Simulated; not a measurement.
# Ti₁₆H₃CO: geometry relaxation (part 1 of 3)

- system: Ti₁₆H₃CO (slab, 21 atoms in the cell)
- method: DFT PBE+D3(BJ), scalar-relativistic, plane waves, PAW, no spin polarisation

The structure derives from an entry of the Crystallography Open Database. The input holds or restrains some coordinates. Forces given for the steps count only the free coordinates. It belongs to a series of runs on one base structure; here: OCH3 put at a top Ti site. Figures and captions count atoms from 1; the log counts them from 0 in places.

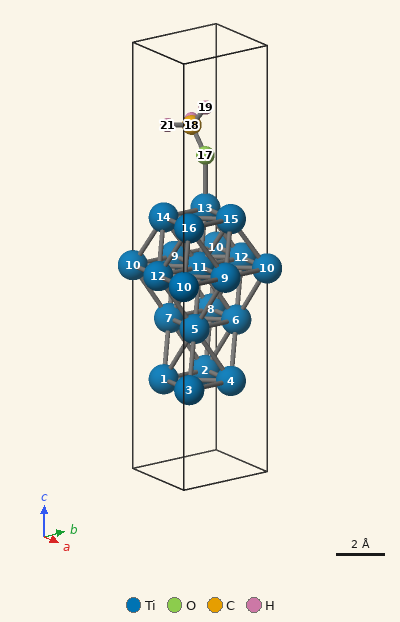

*The starting structure (ball-and-stick view of the cell of the calculation, with the vacuum cut short, seen slightly off an axis; atoms are numbered from 1 in the order of the input). An atom can appear more than once, as a periodic image.*

Input file
```yaml
crystal:
  lattice:
    - [5.7102790035, 0.0, 0.0]
    - [-2.8551395017, 4.9452466797, 0.0]
    - [0.0, 0.0, 28.0451884591]
  atoms:
    - { symbol: Ti, position: [0.3333333333, 0.1666666667, 0.3030822921] }
    - { symbol: Ti, position: [0.3333333333, 0.6666666667, 0.3030822921] }
    - { symbol: Ti, position: [0.8333333333, 0.1666666667, 0.3030822921] }
    - { symbol: Ti, position: [0.8333333333, 0.6666666667, 0.3030822921] }
    - { symbol: Ti, position: [0.6666666667, 0.3333333333, 0.3862057] }
    - { symbol: Ti, position: [0.6666666667, 0.8333333333, 0.3862057] }
    - { symbol: Ti, position: [0.1666666667, 0.3333333333, 0.3862057] }
    - { symbol: Ti, position: [0.1666666667, 0.8333333333, 0.3862057] }
    - { symbol: Ti, position: [0.0, 0.5, 0.4707892928] }
    - { symbol: Ti, position: [0.0, 0.0, 0.4707892928] }
    - { symbol: Ti, position: [0.5, 0.5, 0.4707892928] }
    - { symbol: Ti, position: [0.5, 0.0, 0.4707892928] }
    - { symbol: Ti, position: [0.3333333333, 0.6666666667, 0.5499861216] }
    - { symbol: Ti, position: [0.3333333333, 0.1666666667, 0.5499861216] }
    - { symbol: Ti, position: [0.8333333333, 0.6666666667, 0.5499861216] }
    - { symbol: Ti, position: [0.8333333333, 0.1666666667, 0.5499861216] }
    - { symbol: O, position: [0.3333333333, 0.6666666667, 0.6305703546] }
    - { symbol: C, position: [0.1919812641, 0.5895090784, 0.6744281451] }
    - { symbol: H, position: [0.3365818155, 0.6693323717, 0.7037220661] }
    - { symbol: H, position: [0.055490561, 0.6708283933, 0.6764239349] }
    - { symbol: H, position: [0.0760923959, 0.3695348643, 0.6765793998] }
basis:
  ecutwfc: 420
kpoints:
  mp_grid: { grid: [6, 6, 1] }
hamiltonian:
  xc: pbe
  dispersion: d3bj
scf:
  occupations: { method: gaussian, width: 0.1 }
output:
  forces: true
  eigenvalues: true
  write_density: true
  write_potential: true
  elf: true
  volumetric_format: npy
relax:
  adjacent_minimum: "off"
  f_tol: 0.03
  max_steps: 70
  constraints: [{ sites: [0, 1, 2, 3, 4, 5, 6, 7] }]
efield:
  axis: 3
  dipole_correction: true
  ramp_width: 0.04
```

Hardware: 4 threads of Intel Xeon (Sapphire Rapids), 32 GiB of memory available, shared host.

Launched with:
```bash
dft run input.yaml --threads 4 --pin off --max-ram 10240MiB --backend cpu --events-out ev --progress --plain --runs-dir out
```

What the program printed
```
Engine: dft, x86_64-unknown-linux-gnu
Pseudopotentials: kind: paw
Pseudopotential: Ti, paw, valence charge 12, recommended cutoff 420 eV (normal), Ti.paw
Pseudopotential: O, paw, valence charge 6, recommended cutoff 420 eV (normal), O.paw
Pseudopotential: C, paw, valence charge 4, recommended cutoff 420 eV (normal), C.paw
Pseudopotential: H, paw, valence charge 1, recommended cutoff 420 eV (normal), H.paw
Functional definition: PBE
  parameter kappa = 0.804
  parameter beta = 0.06672455060314922
  exchange = pbe_x(kappa = kappa, mu = beta*pi^2/3)
  correlation = pbe_c(beta = beta)
Crystal: 21 atoms, lattice volume = 791.961 Å³
Basis set: ecut = 420 eV, 15549 PW (Γ), exchange–correlation on 80×80×384 points (8 copies of the dense FFT grid, shifted against one another)
Bands: 124, of which v1, the nominal top of the filled ones, is band 103 counted from 1 (102 counted from 0)
Symmetry: 1 space group operations
Space group: P1 (ITA 1), of the structure as read, at distance tolerance 9.3e-5 Å
k-points: 20 of 36 (time reversal used)
Non-local potential: Ti, projectors of the file, l = 0: 3, l = 1: 2, l = 2: 3, l = 3: 1
Non-local potential: O, projectors of the file, l = 0: 2, l = 1: 2, l = 2: 1
Non-local potential: C, projectors of the file, l = 0: 2, l = 1: 2, l = 2: 1
Non-local potential: H, projectors of the file, l = 0: 2, l = 1: 1
PAW form: soft (Blöchl's): semilocal exchange-correlation on the pseudo side does not see the compensation charge
PAW one-centre angular grid: Ti, 590 points (default); XC on 64 Gauss nodes
PAW one-centre angular grid: O, 110 points (default); XC on 64 Gauss nodes
PAW one-centre angular grid: C, 110 points (default); XC on 64 Gauss nodes
PAW one-centre angular grid: H, 110 points (default); XC on 64 Gauss nodes
Initial density: superposition of atomic densities (neutral atoms: chi_scale 0, normalization atom), corrected by the library's trained network
Initial wavefunctions: pseudopotential atomic-orbital guess
Functional: x = pbe(κ = 0.804, μ = 0.2195149727645171), c = pbe(β = 0.06672455060314922)
SCF iter   1: F=—  HF=-40861.124179 eV  |F-HF|=—  |Δ(HF+E_count)|=         —  Δρ=8.24e-3  dr2=4.13e0  ethr=1.77e-3  p=0.088 e·Å  D=2.01e-2 V/Å  ΔV_dip=-0.56 eV  dr2_dipole=9.76e-3  V_vac-E_F(+/−)=3.73/4.29 eV  ⟨swp⟩=9.3  Hψ=11536  notcnv=0
efield: sawtooth ramp at fractional position 0.9834 (placed from the atoms, in the widest stretch of the axis that holds none; the zero of the levels goes with the place), width 0.0400; the density the first Hamiltonian is built on has a dipole p = 0.088 e·Å; the dipole correction subtracts the counter field D = 2.01e-2 V/Å, which shifts the + side's vacuum level by -0.56 eV against the − side's; the planar-averaged density in the ramp window peaks in size at 6.0e-5 e/Å³
preconditioner: auto → LDOS  [metal: Δε(μ)=0.046 eV  Ē_g=2.955 eV  σ=0.100 eV  W_gap=0.25  n_scr=108 (ndim 8)  ℏωp=11.4 eV  f_vac=0.559  D(μ)=31.92/eV (n_scr^D=282)  β→1.0]
SCF iter   2: F=—  HF=-40861.017984 eV  |F-HF|=—  |Δ(HF+E_count)|=   1.06e-1  Δρ=2.78e-3  dr2=7.87e-2  ethr=1.77e-3  p=0.064 e·Å  D=1.46e-2 V/Å  ΔV_dip=-0.41 eV  dr2_dipole=2.15e-2  V_vac-E_F(+/−)=4.08/4.49 eV  ⟨swp⟩=2.0  Hψ=3383  notcnv=0  defer=31
SCF iter   3: F=—  HF=-40861.018362 eV  |F-HF|=—  |Δ(HF+E_count)|=   3.78e-4  Δρ=1.18e-3  dr2=1.56e-2  ethr=3.84e-5  p=0.083 e·Å  D=1.90e-2 V/Å  ΔV_dip=-0.53 eV  dr2_dipole=1.30e-4  V_vac-E_F(+/−)=3.99/4.52 eV  ⟨swp⟩=3.6  Hψ=4606  notcnv=0  defer=82
SCF iter   4: F=—  HF=-40861.016193 eV  |F-HF|=—  |Δ(HF+E_count)|=   2.17e-3  Δρ=3.85e-4  dr2=2.54e-3  ethr=7.62e-6  p=0.091 e·Å  D=2.07e-2 V/Å  ΔV_dip=-0.58 eV  dr2_dipole=1.27e-5  V_vac-E_F(+/−)=3.96/4.54 eV  ⟨swp⟩=2.0  Hψ=3406  notcnv=0  defer=44
SCF iter   5: F=—  HF=-40861.016327 eV  |F-HF|=—  |Δ(HF+E_count)|=   1.34e-4  Δρ=1.49e-4  dr2=1.82e-4  ethr=1.24e-6  p=0.092 e·Å  D=2.10e-2 V/Å  ΔV_dip=-0.59 eV  dr2_dipole=2.23e-5  V_vac-E_F(+/−)=3.97/4.56 eV  ⟨swp⟩=2.0  Hψ=3205  notcnv=0  defer=44
SCF iter   6: F=—  HF=-40861.016442 eV  |F-HF|=—  |Δ(HF+E_count)|=   1.15e-4  Δρ=5.99e-5  dr2=4.83e-5  ethr=8.88e-8  p=0.095 e·Å  D=2.17e-2 V/Å  ΔV_dip=-0.61 eV  dr2_dipole=6.83e-8  V_vac-E_F(+/−)=3.96/4.57 eV  ⟨swp⟩=2.9  Hψ=3220  notcnv=0  defer=44
SCF iter   7: F=-40861.016452 eV  HF=-40861.016458 eV  |F-HF|=5.55e-6  |Δ(HF+E_count)|=   1.60e-5  Δρ=2.13e-5  dr2=1.05e-5  ethr=1.10e-8  p=0.096 e·Å  D=2.19e-2 V/Å  ΔV_dip=-0.61 eV  dr2_dipole=7.82e-7  V_vac-E_F(+/−)=3.96/4.57 eV  ⟨swp⟩=24.4  Hψ=25489  notcnv=0
SCF 1 converged in 7 iterations: F = -40861.016452 eV  dr2 = 1.05e-5
  greatest PAW one-centre occupation: 0.999 electrons in one spin orbital (limit 2), on the Ti atom at site 9 (counted from 0), in its partial waves of l = 0
relax step   1: F+E_penalty+E_count = -40861.01645224 eV  Δ(F+E_penalty+E_count) = +0.000e0 eV  max|allowed force component| = 3.498e0 eV/Å  Δτ_max = 0.0000 Å  (7 SCF iters, dr2 threshold 2.25e-5 eV, accepted)
Initial density: handed on by an earlier stage of this run
Initial wavefunctions: those handed on with the density
iter 1 solved again at ethr=6.37e-4 eV; its pass at ethr=3.10e-3 eV (dr2=1.31e0 eV) is discarded
SCF iter   1: F=—  HF=-40862.013207 eV  |F-HF|=—  |Δ(HF+E_count)|=         —  Δρ=7.88e-3  dr2=1.46e0  ethr=6.37e-4  p=0.096 e·Å  D=2.19e-2 V/Å  ΔV_dip=-0.61 eV  dr2_dipole=3.74e-2  V_vac-E_F(+/−)=3.96/4.57 eV  ⟨swp⟩=1.5  Hψ=7944  notcnv=0  defer=60
efield: sawtooth ramp at fractional position 0.9834 (handed on by an earlier solve), width 0.0400; the density the first Hamiltonian is built on has a dipole p = 0.096 e·Å; the dipole correction subtracts the counter field D = 2.19e-2 V/Å, which shifts the + side's vacuum level by -0.61 eV against the − side's; the planar-averaged density in the ramp window peaks in size at 6.7e-6 e/Å³
eigensolver tolerance schedule calibrated: the retry pair's looser diagonalisation under-reported the residual by θ = 0.10 (0.15/decade); ethr = c·dr2/N_el runs at the constant in force after the calibration composes with the one it found (an armed cap, an earlier calibration), c = 4.4e-2
preconditioner: auto → LDOS  [metal: Δε(μ)=0.030 eV  Ē_g=2.974 eV  σ=0.100 eV  W_gap=0.16  n_scr=108 (ndim 8)  ℏωp=11.4 eV  f_vac=0.560  D(μ)=33.30/eV (n_scr^D=294)  β→1.0]
SCF iter   2: F=—  HF=-40861.926572 eV  |F-HF|=—  |Δ(HF+E_count)|=   8.66e-2  Δρ=3.35e-3  dr2=2.03e-1  ethr=3.12e-4  p=0.189 e·Å  D=4.33e-2 V/Å  ΔV_dip=-1.21 eV  dr2_dipole=3.65e-2  V_vac-E_F(+/−)=3.38/4.59 eV  ⟨swp⟩=3.0  Hψ=4615  notcnv=0  defer=60
SCF iter   3: F=—  HF=-40861.904505 eV  |F-HF|=—  |Δ(HF+E_count)|=   2.21e-2  Δρ=1.21e-3  dr2=3.98e-2  ethr=4.35e-5  p=0.165 e·Å  D=3.76e-2 V/Å  ΔV_dip=-1.06 eV  dr2_dipole=5.02e-3  V_vac-E_F(+/−)=3.53/4.59 eV  ⟨swp⟩=3.1  Hψ=5329  notcnv=0  defer=62
SCF iter   4: F=—  HF=-40861.900802 eV  |F-HF|=—  |Δ(HF+E_count)|=   3.70e-3  Δρ=4.24e-4  dr2=5.14e-3  ethr=8.54e-6  p=0.163 e·Å  D=3.72e-2 V/Å  ΔV_dip=-1.04 eV  dr2_dipole=7.59e-4  V_vac-E_F(+/−)=3.54/4.59 eV  ⟨swp⟩=2.5  Hψ=4213  notcnv=0  defer=62
SCF iter   5: F=—  HF=-40861.900540 eV  |F-HF|=—  |Δ(HF+E_count)|=   2.62e-4  Δρ=8.95e-5  dr2=3.28e-4  ethr=1.10e-6  p=0.166 e·Å  D=3.79e-2 V/Å  ΔV_dip=-1.06 eV  dr2_dipole=1.08e-4  V_vac-E_F(+/−)=3.52/4.59 eV  ⟨swp⟩=2.1  Hψ=3225  notcnv=0  defer=62
SCF iter   6: F=-40861.900567 eV  HF=-40861.900564 eV  |F-HF|=3.20e-6  |Δ(HF+E_count)|=   2.37e-5  Δρ=3.32e-5  dr2=9.16e-6  ethr=2.14e-8  p=0.166 e·Å  D=3.79e-2 V/Å  ΔV_dip=-1.06 eV  dr2_dipole=1.16e-6  V_vac-E_F(+/−)=3.52/4.59 eV  ⟨swp⟩=23.6  Hψ=23937  notcnv=0
SCF 2 converged in 6 iterations: F = -40861.900567 eV  dr2 = 9.16e-6
  greatest PAW one-centre occupation: 0.999 electrons in one spin orbital (limit 2), on the Ti atom at site 12 (counted from 0), in its partial waves of l = 0
relax step   2: F+E_penalty+E_count = -40861.90056672 eV  Δ(F+E_penalty+E_count) = -8.841e-1 eV  max|allowed force component| = 2.643e0 eV/Å  Δτ_max = 0.1968 Å  (6 SCF iters, dr2 threshold 1.00e-4 eV, accepted)
[... from here on the SCF iterations and repeated set-up lines of each step are left out, up to the last step ...]
SCF 3 converged in 6 iterations: F = -40862.103652 eV  dr2 = 1.48e-5
relax step   3: F+E_penalty+E_count = -40862.10365161 eV  Δ(F+E_penalty+E_count) = -2.031e-1 eV  max|allowed force component| = 2.891e0 eV/Å  Δτ_max = 0.1985 Å  (6 SCF iters, dr2 threshold 1.00e-4 eV, accepted)
SCF 4 converged in 6 iterations: F = -40862.207461 eV  dr2 = 9.70e-5
relax step   4: F+E_penalty+E_count = -40862.20746084 eV  Δ(F+E_penalty+E_count) = -1.038e-1 eV  max|allowed force component| = 5.298e-1 eV/Å  Δτ_max = 0.2000 Å  (6 SCF iters, dr2 threshold 1.00e-4 eV, accepted)
SCF 5 converged in 7 iterations: F = -40862.258377 eV  dr2 = 1.03e-5
relax step   5: F+E_penalty+E_count = -40862.25837710 eV  Δ(F+E_penalty+E_count) = -5.092e-2 eV  max|allowed force component| = 3.769e-1 eV/Å  Δτ_max = 0.0733 Å  (7 SCF iters, dr2 threshold 1.75e-5 eV, accepted)
SCF 6 converged in 7 iterations: F = -40862.293382 eV  dr2 = 1.15e-6
relax step   6: F+E_penalty+E_count = -40862.29338223 eV  Δ(F+E_penalty+E_count) = -3.501e-2 eV  max|allowed force component| = 2.124e-1 eV/Å  Δτ_max = 0.2000 Å  (7 SCF iters, dr2 threshold 8.88e-6 eV, accepted)
SCF 7 converged in 7 iterations: F = -40862.340749 eV  dr2 = 2.32e-6
relax step   7: F+E_penalty+E_count = -40862.34074924 eV  Δ(F+E_penalty+E_count) = -4.737e-2 eV  max|allowed force component| = 3.005e-1 eV/Å  Δτ_max = 0.1828 Å  (7 SCF iters, dr2 threshold 1.43e-5 eV, accepted)
SCF 8 converged in 6 iterations: F = -40862.395966 eV  dr2 = 9.75e-6
relax step   8: F+E_penalty+E_count = -40862.39596605 eV  Δ(F+E_penalty+E_count) = -5.522e-2 eV  max|allowed force component| = 3.280e-1 eV/Å  Δτ_max = 0.1983 Å  (6 SCF iters, dr2 threshold 2.87e-5 eV, accepted)
SCF 9 converged in 6 iterations: F = -40862.497984 eV  dr2 = 2.03e-5
relax step   9: F+E_penalty+E_count = -40862.49798351 eV  Δ(F+E_penalty+E_count) = -1.020e-1 eV  max|allowed force component| = 4.837e-1 eV/Å  Δτ_max = 0.1949 Å  (6 SCF iters, dr2 threshold 1.00e-4 eV, accepted)
SCF 10 converged in 6 iterations: F = -40862.668392 eV  dr2 = 2.00e-5
relax step  10: F+E_penalty+E_count = -40862.66839237 eV  Δ(F+E_penalty+E_count) = -1.704e-1 eV  max|allowed force component| = 5.878e-1 eV/Å  Δτ_max = 0.1948 Å  (6 SCF iters, dr2 threshold 1.00e-4 eV, accepted)
SCF 11 converged in 6 iterations: F = -40862.923542 eV  dr2 = 2.05e-5
relax step  11: F+E_penalty+E_count = -40862.92354200 eV  Δ(F+E_penalty+E_count) = -2.551e-1 eV  max|allowed force component| = 5.595e-1 eV/Å  Δτ_max = 0.1945 Å  (6 SCF iters, dr2 threshold 1.00e-4 eV, accepted)
SCF 12 converged in 6 iterations: F = -40863.156747 eV  dr2 = 3.07e-5
relax step  12: F+E_penalty+E_count = -40863.15674749 eV  Δ(F+E_penalty+E_count) = -2.332e-1 eV  max|allowed force component| = 5.466e-1 eV/Å  Δτ_max = 0.1949 Å  (6 SCF iters, dr2 threshold 1.00e-4 eV, accepted)
SCF 13 converged in 5 iterations: F = -40863.264972 eV  dr2 = 3.74e-5
relax step  13: F+E_penalty+E_count = -40863.26497230 eV  Δ(F+E_penalty+E_count) = -1.082e-1 eV  max|allowed force component| = 4.958e-1 eV/Å  Δτ_max = 0.1946 Å  (5 SCF iters, dr2 threshold 1.00e-4 eV, accepted)
SCF 14 converged in 6 iterations: F = -40863.345007 eV  dr2 = 7.45e-5
relax step  14: F+E_penalty+E_count = -40863.34500686 eV  Δ(F+E_penalty+E_count) = -8.003e-2 eV  max|allowed force component| = 9.432e-2 eV/Å  Δτ_max = 0.2000 Å  (6 SCF iters, dr2 threshold 1.00e-4 eV, accepted)
SCF 15 converged in 8 iterations: F = -40863.353454 eV  dr2 = 3.42e-8
relax step  15: F+E_penalty+E_count = -40863.35345446 eV  Δ(F+E_penalty+E_count) = -8.448e-3 eV  max|allowed force component| = 3.690e-2 eV/Å  Δτ_max = 0.0822 Å  (8 SCF iters, accepted)
SCF 16 converged in 8 iterations: F = -40863.355818 eV  dr2 = 3.31e-8
relax step  16: F+E_penalty+E_count = -40863.35581825 eV  Δ(F+E_penalty+E_count) = -2.364e-3 eV  max|allowed force component| = 4.221e-2 eV/Å  Δτ_max = 0.1001 Å  (8 SCF iters, accepted)
SCF iter   1: F=—  HF=-40863.358044 eV  |F-HF|=—  |Δ(HF+E_count)|=         —  Δρ=1.70e-3  dr2=1.17e-2  ethr=4.74e-5  p=0.262 e·Å  D=5.98e-2 V/Å  ΔV_dip=-1.68 eV  dr2_dipole=1.71e-4  V_vac-E_F(+/−)=2.95/4.62 eV  ⟨swp⟩=3.0  Hψ=4143  notcnv=0  defer=50
efield: sawtooth ramp at fractional position 0.9834 (handed on by an earlier solve), width 0.0400; the density the first Hamiltonian is built on has a dipole p = 0.262 e·Å; the dipole correction subtracts the counter field D = 5.98e-2 V/Å, which shifts the + side's vacuum level by -1.68 eV against the − side's; the planar-averaged density in the ramp window peaks in size at 3.7e-6 e/Å³
preconditioner: auto → LDOS  [metal: Δε(μ)=0.006 eV  Ē_g=3.272 eV  σ=0.100 eV  W_gap=0.03  n_scr=108 (ndim 8)  ℏωp=11.4 eV  f_vac=0.562  D(μ)=29.97/eV (n_scr^D=256)  β→1.0]
SCF iter   2: F=—  HF=-40863.356781 eV  |F-HF|=—  |Δ(HF+E_count)|=   1.26e-3  Δρ=4.31e-4  dr2=2.23e-3  ethr=5.68e-6  p=0.259 e·Å  D=5.91e-2 V/Å  ΔV_dip=-1.66 eV  dr2_dipole=9.16e-7  V_vac-E_F(+/−)=2.97/4.62 eV  ⟨swp⟩=3.0  Hψ=3858  notcnv=0  defer=50
SCF iter   3: F=—  HF=-40863.356204 eV  |F-HF|=—  |Δ(HF+E_count)|=   5.77e-4  Δρ=1.21e-4  dr2=2.23e-4  ethr=1.09e-6  p=0.261 e·Å  D=5.96e-2 V/Å  ΔV_dip=-1.67 eV  dr2_dipole=1.09e-5  V_vac-E_F(+/−)=2.95/4.62 eV  ⟨swp⟩=3.0  Hψ=4281  notcnv=0  defer=50
SCF iter   4: F=—  HF=-40863.356168 eV  |F-HF|=—  |Δ(HF+E_count)|=   3.60e-5  Δρ=3.49e-5  dr2=1.53e-5  ethr=1.09e-7  p=0.261 e·Å  D=5.96e-2 V/Å  ΔV_dip=-1.67 eV  dr2_dipole=4.77e-7  V_vac-E_F(+/−)=2.95/4.62 eV  ⟨swp⟩=2.8  Hψ=4247  notcnv=0  defer=50
SCF iter   5: F=—  HF=-40863.356667 eV  |F-HF|=—  |Δ(HF+E_count)|=   4.99e-4  Δρ=8.93e-6  dr2=9.56e-7  ethr=7.45e-9  p=0.261 e·Å  D=5.96e-2 V/Å  ΔV_dip=-1.67 eV  dr2_dipole=1.05e-9  V_vac-E_F(+/−)=2.95/4.62 eV  ⟨swp⟩=3.0  Hψ=4492  notcnv=0  defer=50
SCF iter   6: F=—  HF=-40863.356668 eV  |F-HF|=—  |Δ(HF+E_count)|=   8.30e-7  Δρ=3.57e-6  dr2=1.71e-7  ethr=4.88e-11  p=0.261 e·Å  D=5.96e-2 V/Å  ΔV_dip=-1.67 eV  dr2_dipole=2.36e-11  V_vac-E_F(+/−)=2.95/4.62 eV  ⟨swp⟩=19.9  Hψ=20238  notcnv=0
SCF iter   7: F=-40863.356669 eV  HF=-40863.356668 eV  |F-HF|=3.65e-8  |Δ(HF+E_count)|=   2.38e-7  Δρ=1.29e-6  dr2=2.00e-8  ethr=4.88e-11  p=0.261 e·Å  D=5.96e-2 V/Å  ΔV_dip=-1.67 eV  dr2_dipole=4.70e-10  V_vac-E_F(+/−)=2.95/4.62 eV  ⟨swp⟩=11.6  Hψ=15572  notcnv=0
SCF 17 converged in 7 iterations: F = -40863.356669 eV  dr2 = 2.00e-8
relax step  17: F+E_penalty+E_count = -40863.35666850 eV  Δ(F+E_penalty+E_count) = -8.503e-4 eV  max|allowed force component| = 1.806e-2 eV/Å  Δτ_max = 0.0315 Å  (7 SCF iters, accepted)
```
